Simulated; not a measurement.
# Which axis? Three views of BaH₂

BaH₂, hexagonal, space group P6₃/mmc (No. 194), a = 4.384 Å and c = 5.795 Å. This is the relaxed structure, by PBEsol.

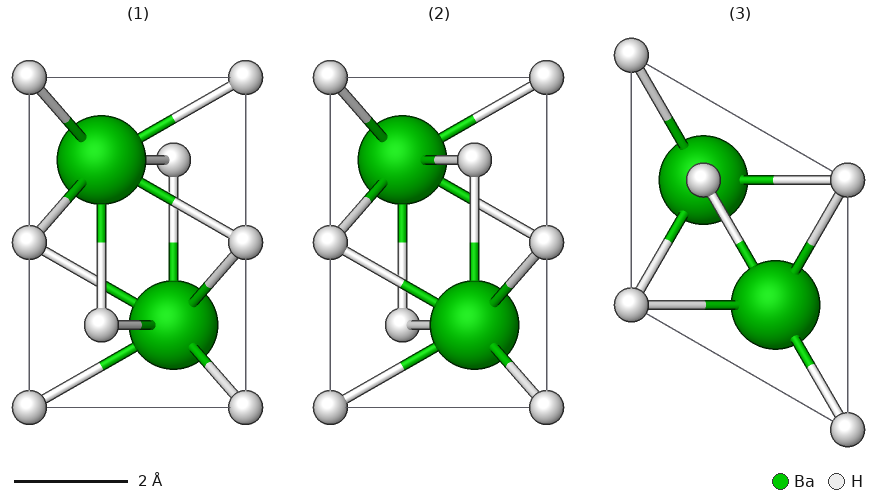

**Which panel looks down c?** Panel (3). Down c the outline of a hexagonal cell is a rhombus with angles of 60° and 120°, 4.38 Å on a side. The other two show rectangles of 3.80 by 5.80 Å, since a and b make an angle of 120° and so one of them is seen foreshortened.

Atoms that lie behind one another merge in such a view: the 16 balls drawn show at 10 places down a, 10 places down b and 6 places down c.

The run (cell relaxation, PBEsol, BaH2, 6 atoms, k-mesh 6×6×4, cutoff 420 eV) took 3.5 s on 8 threads of Arm Neoverse V1, shared host.
